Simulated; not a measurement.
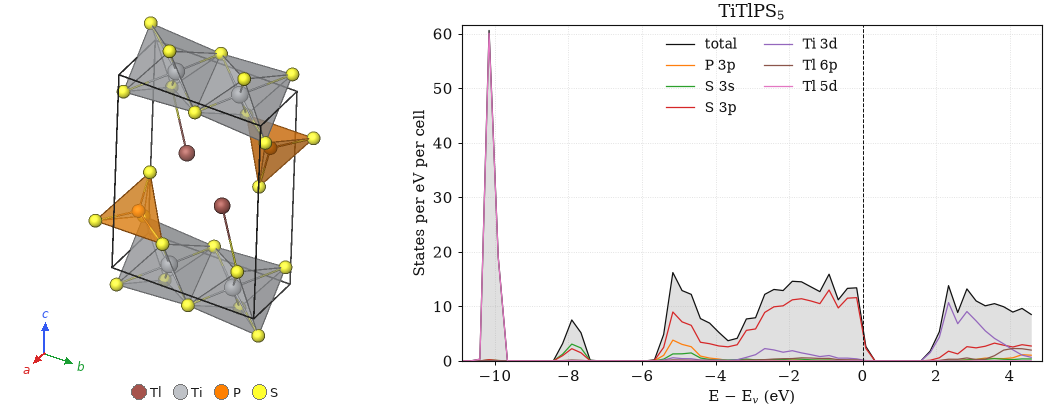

Density of states, beside the structure. Energies are counted from the top of the valence band. The partial curves are projected on Löwdin-orthogonalised atomic shells.

System: TiTlPS₅, space group P-1, 16 atoms in the cell; a = 6.24 Å, b = 7.06 Å, c = 9.04 Å, α = 106.24°, β = 97.63°, γ = 91.93°.

Level of theory: DFT with r2SCAN, PAW plane waves, Ueff = 3.98 eV on Ti d, no spin polarisation, 3×3×2 k mesh, 500 eV cutoff, Fermi-Dirac smearing of 0.1 eV.

Q: Metal or insulator, going by the density of states?

A: There is a gap; over the k points computed it is 1.89 eV.

Q: Where is the centre of the Ti 3d band?

A: Over the range shown, the centre of the Ti 3d weight lies 1.7 eV above the valence-band top, and about 20 % of the shell is filled.

Q: How wide is the upper valence band?

A: The upper group of valence states starts about 5.4 eV under the valence-band top, with a gap beneath it; it holds about 60 electrons a cell.

The atoms aren't at rest in this cell (largest force 0.4 eV/Å), so the relaxed material can differ. Spin-orbit coupling is left out, which matters for Tl.

The run behind this (16 atoms in its input) took 5.7 min of wall time on one thread (processor not recorded). The program was a development build.
